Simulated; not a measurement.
# BAs: a sweep of the sphere radii

Aim: hold BAs and all else fixed and vary the sphere radii, to see how far energy and properties move.

Method: DFT, PBE, all-electron LAPW, scalar-relativistic.

2 further runs of the same task are left out: 2 that didn't finish.

### 1 The starting structure

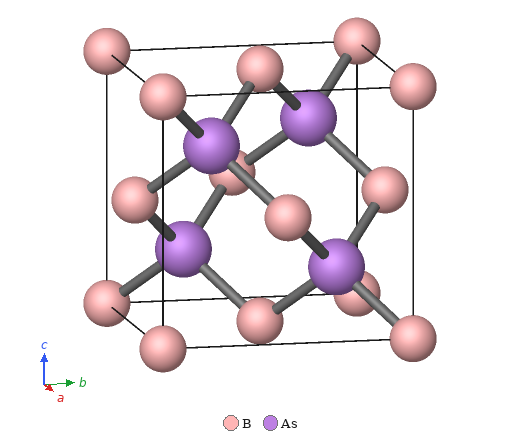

Start, viewed slightly off an axis; boron pink, arsenic purple. Atoms on the faces are drawn again on the opposite ones. The cell drawn here is the conventional one.

As a file:

```
B As
1.0
     0.00000    2.38850    2.38850
     2.38850    0.00000    2.38850
     2.38850    2.38850    0.00000
B As
1 1
Direct
  0.00000 0.00000 0.00000
  0.75000 0.75000 0.75000
```

The geometry is a database entry used as it stands. It may stem from high pressure or temperature, or be incomplete, so it serves as a test cell.

Atoms are numbered in the order of the input: B1, As2.

### 2 With all sphere radii typed as 0.745 Å

The input, input.yaml:

```yaml
crystal:
  lattice:
    - [0.0, 2.3885, 2.3885]
    - [2.3885, 0.0, 2.3885]
    - [2.3885, 2.3885, 0.0]
  atoms:
    - { symbol: B, position: [0.0, 0.0, 0.0] }
    - { symbol: As, position: [0.75, 0.75, 0.75] }
kpoints:
  mp_grid: { grid: [13, 13, 13] }
scf:
  occupations: { method: fermi_dirac, width: 0.05 }
hamiltonian:
  xc: pbe
  pseudopotentials:
    kind: all_electron
    lapw: { basis_error: 0.0005, muffin_tin_radii: { As: 0.745, B: 0.745 } }
output:
  forces: true
  stress: true
  eigenvalues: true
```

The program printed, shortened:

```text
LAPW: plane waves up to 16.920 Å⁻¹, error target 5.0e-4 eV per atom; small_component_spin mean_spin; B in spheres of 0.745 Å, 5 of its electrons in bands, Dirac shells []; As in spheres of 0.745 Å, 29 of its electrons in bands, Dirac shells []
[...]
Pseudopotentials: kind: all_electron
Pseudopotential: B, LAPW, valence charge 5, Koelling and Harmon's equation, gaussian nucleus
Pseudopotential: As, LAPW, valence charge 29, Koelling and Harmon's equation, gaussian nucleus
Functional definition: PBE
[...]
Crystal: 2 atoms, lattice volume = 27.252 Å³
Basis set: ecut = 1090.7521011991355 eV, 2229 PW (Γ), exchange–correlation at level 2
Bands: 21, of which v1, the nominal top of the filled ones, is band 17 counted from 1 (16 counted from 0)
Symmetry: 24 space group operations
Space group: F-43m (ITA 216), of the structure as read, at distance tolerance 3.0e-5 Å
k-points: 84 of 2197 (time reversal used)
[...]
SCF iter   1: F=—  HF=-62200.787387 eV  |F-HF|=—  |Δ(HF+E_count)|=         —  Δρ=7.53e-2  dr2=2.02e0  ethr=5.94e-3  ⟨swp⟩=2.0  Hψ=11359  notcnv=0
[...]
the basis was enlarged: its passes take 124.1 KiB over the memory plan, 1 of 1 planned eigensolver slots
[...]
SCF iter   7: F=-62200.168472 eV  HF=-62200.168472 eV  |F-HF|=1.33e-8  |Δ(HF+E_count)|=   2.33e-6  Δρ=6.10e-6  dr2=1.06e-8  ethr=4.88e-9  ⟨swp⟩=3.0  Hψ=5040  notcnv=0
[...]
SCF converged after 7 iterations
Free energy (F): -62200.168472 eV
[...]
E sigma→0 (E₀):  -62200.168472 eV
Entropy (-TS):   -0.000000 eV (-0.000 meV/atom)
Fermi energy:    12.303370 eV
[...]
--- Forces (eV/Å), atoms counted from 1 ---
  atom   1  B     -0.00000000     0.00000000    -0.00000000
  atom   2  As    -0.00000000     0.00000000    -0.00000000
[...]
--- Stress (GPa, compression-positive) ---
        2.731579      -0.000000      -0.000000
       -0.000000       2.731579       0.000000
       -0.000000       0.000000       2.731579
  P = ⅓ Tr σ = 2.7316 GPa (27.316 kbar)
--- Band table (eV; the first three rows and the last of 84) ---
  k-point 0: bands = ["-1286.2514", "-1286.2514", "-1286.2514", "-173.6635", "-162.0337", "-117.0372", "-117.0372", "-117.0372", "-24.1021", "-24.1021", "-24.1021", "-24.0801", "-24.0801", "-3.6739", "11.7241", "11.7241", "11.7241", "15.0084", "15.0084", "15.0084", "16.4088"]
[...]
```

Wall time 4.6 min (1 thread, shared host).

This run gives: pressure 2.73 GPa; gap on the k mesh 1.19 eV (an odd mesh misses the zone boundary).

### 3 With all sphere radii typed as 0.869 Å

input.yaml, as its differences from that of step 2:

```diff
@@ -16,3 +16,3 @@
     kind: all_electron
-    lapw: { basis_error: 0.0005, muffin_tin_radii: { As: 0.745, B: 0.745 } }
+    lapw: { basis_error: 0.0005, muffin_tin_radii: { As: 0.869, B: 0.869 } }
 output:
```

The program printed, shortened:

```text
LAPW: plane waves up to 14.217 Å⁻¹, error target 5.0e-4 eV per atom; small_component_spin mean_spin; B in spheres of 0.869 Å, 5 of its electrons in bands, Dirac shells []; As in spheres of 0.869 Å, 23 of its electrons in bands, Dirac shells []
[...]
[... 2 set-up lines as earlier in the session ...]
Pseudopotential: As, LAPW, valence charge 23, Koelling and Harmon's equation, gaussian nucleus
[... 1 set-up line as earlier in the session ...]
[...]
Crystal: 2 atoms, lattice volume = 27.252 Å³
Basis set: ecut = 770.1168208351081 eV, 1363 PW (Γ), exchange–correlation at level 2
Bands: 18, of which v1, the nominal top of the filled ones, is band 14 counted from 1 (13 counted from 0)
[... 2 set-up lines as earlier in the session ...]
[...]
SCF iter   7: F=-62200.168492 eV  HF=-62200.168492 eV  |F-HF|=1.24e-8  |Δ(HF+E_count)|=   2.10e-6  Δρ=6.20e-6  dr2=1.06e-8  ethr=4.87e-9  ⟨swp⟩=3.0  Hψ=4193  notcnv=0
[...]
SCF converged after 7 iterations
Free energy (F): -62200.168492 eV
[...]
E sigma→0 (E₀):  -62200.168492 eV
Entropy (-TS):   -0.000000 eV (-0.000 meV/atom)
Fermi energy:    12.303375 eV
[...]
--- Forces (eV/Å), atoms counted from 1 ---
  atom   1  B     -0.00000000     0.00000000     0.00000000
  atom   2  As     0.00000000     0.00000000    -0.00000000
[...]
--- Stress (GPa, compression-positive) ---
        2.731614       0.000000      -0.000000
        0.000000       2.731614       0.000000
       -0.000000       0.000000       2.731614
  P = ⅓ Tr σ = 2.7316 GPa (27.316 kbar)
--- Band table (eV; the first three rows and the last of 84) ---
  k-point 0: bands = ["-173.6634", "-162.0338", "-117.0371", "-117.0371", "-117.0371", "-24.1020", "-24.1020", "-24.1020", "-24.0800", "-24.0800", "-3.6739", "11.7241", "11.7241", "11.7241", "15.0084", "15.0084", "15.0084", "16.4088"]
[...]
```

Run time: 2.3 min. Hardware: 1 thread, shared host.

Read from it: pressure 2.73 GPa; gap on the k mesh 1.19 eV (an odd mesh misses the zone boundary).

### 4 All runs together

| sphere radius (Å) | energy from the first row (meV/atom) | pressure (GPa) | gap on the k mesh (eV) | SCF cycles, all passes | time |
| --- | --- | --- | --- | --- | --- |
| all sphere radii typed as 0.745 Å | 0.00 | 2.73 | 1.19 | 7 | 4.6 min |
| all sphere radii typed as 0.869 Å | -0.01 | 2.73 | 1.19 | 7 | 2.3 min |

Energies are those extrapolated to zero smearing.

### 5 Results

| quantity | value |
| --- | --- |
| largest change of energy from «all sphere radii typed as 0.745 Å» (zero smearing) | 0.0 meV/atom (all sphere radii typed as 0.869 Å) |
| pressure, in all runs (LAPW) | 2.73 GPa |
| gap, in all runs (LAPW) | 1.19 eV |

Across the runs the energy spans 0.0 meV/atom. A complete basis would give the same answer for any radius, so the spread shows part of the basis error. The pressure spans under 0.01 GPa (LAPW).
